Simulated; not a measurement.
# Single-point calculation of CH₅BrClNSi

- system: CH₅BrClNSi
- method: RKS RPBE/def2-TZVP

Some settings of this run were made unusual or wrong on purpose. The geometry comes from this level: PBE0-D4/def2-TZVP. Figures and captions count atoms from 1; the log counts them from 0 in places.

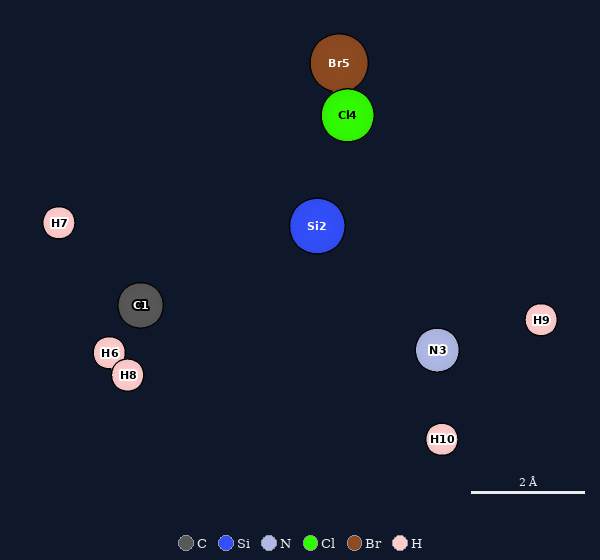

The structure as given in the input (ball-and-stick view, seen at a tilt; atoms are numbered from 1 in the order of the input). Sticks are drawn by distance; a stretched bond gets none, so the picture shows separate pieces.

What the run reported

- outcome: converged
- total energy: −93024.2562 eV
- SCF solution under orbital rotations: stable
- largest force (length of the vector): 3.071 eV/Å
- dipole moment: 6.02 D
- hardware: 4 threads of Arm Neoverse V1, 23 GiB of memory available, shared host
- wall time: 41 s (CPU time 2.6 min)
- peak memory: 0.73 GiB

What went wrong

A setting was made wrong on purpose: the coordinates are scaled as if typed in the wrong unit. The run converged all the same; its numbers are those of the faulty input and shouldn't be used.

Input file
```yaml
crystal:
  periodic: [false, false, false]
  atoms:
    - {symbol: C, position_ang: [-2.586532, 0.467101, 0.101898]}
    - {symbol: Si, position_ang: [0.848814, 0.494091, 0.399255]}
    - {symbol: N, position_ang: [2.067768, -1.768340, -1.395374]}
    - {symbol: Cl, position_ang: [1.847898, 0.399665, 4.102792]}
    - {symbol: Br, position_ang: [2.486361, 4.179405, -1.116763]}
    - {symbol: H, position_ang: [-3.296057, 0.762796, -1.713245]}
    - {symbol: H, position_ang: [-3.433348, 1.950999, 1.367114]}
    - {symbol: H, position_ang: [-3.360289, -1.174269, 0.926928]}
    - {symbol: H, position_ang: [4.019612, -1.725517, -1.848978]}
    - {symbol: H, position_ang: [1.480254, -3.652519, -1.050075]}
basis:
  gaussian: {orbitals: def2-TZVP, final_grid: {core_spheres: 20, valence_spheres: 16, degree: 47}}
hamiltonian: {xc: {name: RPBE}}
accuracy: high
output: {forces: true}
```

Command:
```bash
dft run in.yaml --threads 4 --pin off --events-out ev --progress --plain --max-ram 10444MiB
```

Output
```
Functional definition: RPBE
  name "RPBE"
  cite "Hammer, Hansen & Nørskov, Phys. Rev. B 59, 7413 (1999) doi:10.1103/PhysRevB.59.7413"
  cite "Perdew, Burke & Ernzerhof, Phys. Rev. Lett. 77, 3865 (1996) doi:10.1103/PhysRevLett.77.3865"
  parameter kappa = 0.804
  parameter beta = 0.06672455060314922
  exchange = rpbe_x(kappa = kappa, mu = beta*pi^2/3)
  correlation = pbe_c(beta = beta)
3271 factors; integrals over basis functions are off by at most 3.7e-7 eV
mean field evaluation 1: about -92992.3770 eV, gradient 9.2e1 eV
mean field evaluation 2: about -92243.6912 eV, gradient 2.7e2 eV
mean field evaluation 4: about -92423.5915 eV, gradient 2.5e2 eV
mean field evaluation 8: about -93024.1446 eV, gradient 1.9e0 eV
mean field evaluation 16: about -93023.8658 eV, gradient 9.4e0 eV
mean field evaluation 32: about -93024.2562 eV, gradient 2.4e-7 eV
mean field evaluation 64: about -93024.2447 eV, gradient 1.2e0 eV
mean field evaluation 96: about -93023.7635 eV, gradient 9.0e0 eV
mean field evaluation 128: about -92996.5424 eV, gradient 6.4e1 eV
mean field evaluation 160: about -93022.8653 eV, gradient 9.3e0 eV
mean field evaluation 192: about -93024.0151 eV, gradient 1.1e0 eV
mean field evaluation 224: about -93024.2341 eV, gradient 7.3e-1 eV
mean field -93024.25615363 eV, -3418.5783595406 hartree, gradient 2.9e-8 eV, S^2 0.000000; 10 other end points of the search recorded, 0 dependent functions left out
the calculation of the forces begins
reference -93024.25616018 eV, -3418.5783597811 hartree; 42, 42 occupied and 172, 172 virtual orbitals, 3271 factors
Total energy: -93024.25616018 eV, -3418.5783597811 hartree
Atom 0 at    -2.586532     0.467101     0.101898 Å, force    -2.546683    -0.088200     0.245076 eV/Å
Atom 1 at     0.848814     0.494091     0.399255 Å, force     0.149421    -0.459802     0.061865 eV/Å
Atom 2 at     2.067768    -1.768340    -1.395374 Å, force     1.243512    -1.655855     0.053975 eV/Å
Atom 3 at     1.847898     0.399665     4.102792 Å, force    -0.254180     0.007481    -0.883522 eV/Å
Atom 4 at     2.486361     4.179405    -1.116763 Å, force    -0.207576    -0.461632     0.174273 eV/Å
Atom 5 at    -3.296057     0.762796    -1.713245 Å, force     1.092936    -0.510323     2.770802 eV/Å
Atom 6 at    -3.433348     1.950999     1.367114 Å, force     1.110709    -1.759324    -1.594482 eV/Å
Atom 7 at    -3.360289    -1.174269     0.926928 Å, force     1.190967     2.367925    -1.341889 eV/Å
Atom 8 at     4.019612    -1.725517    -1.848978 Å, force    -2.926936    -0.259189     0.893149 eV/Å
Atom 9 at     1.480254    -3.652519    -1.050075 Å, force     1.147832     2.818919    -0.379246 eV/Å
Dipole moment:    -0.510997    -0.891806    -0.718719 e Å
```
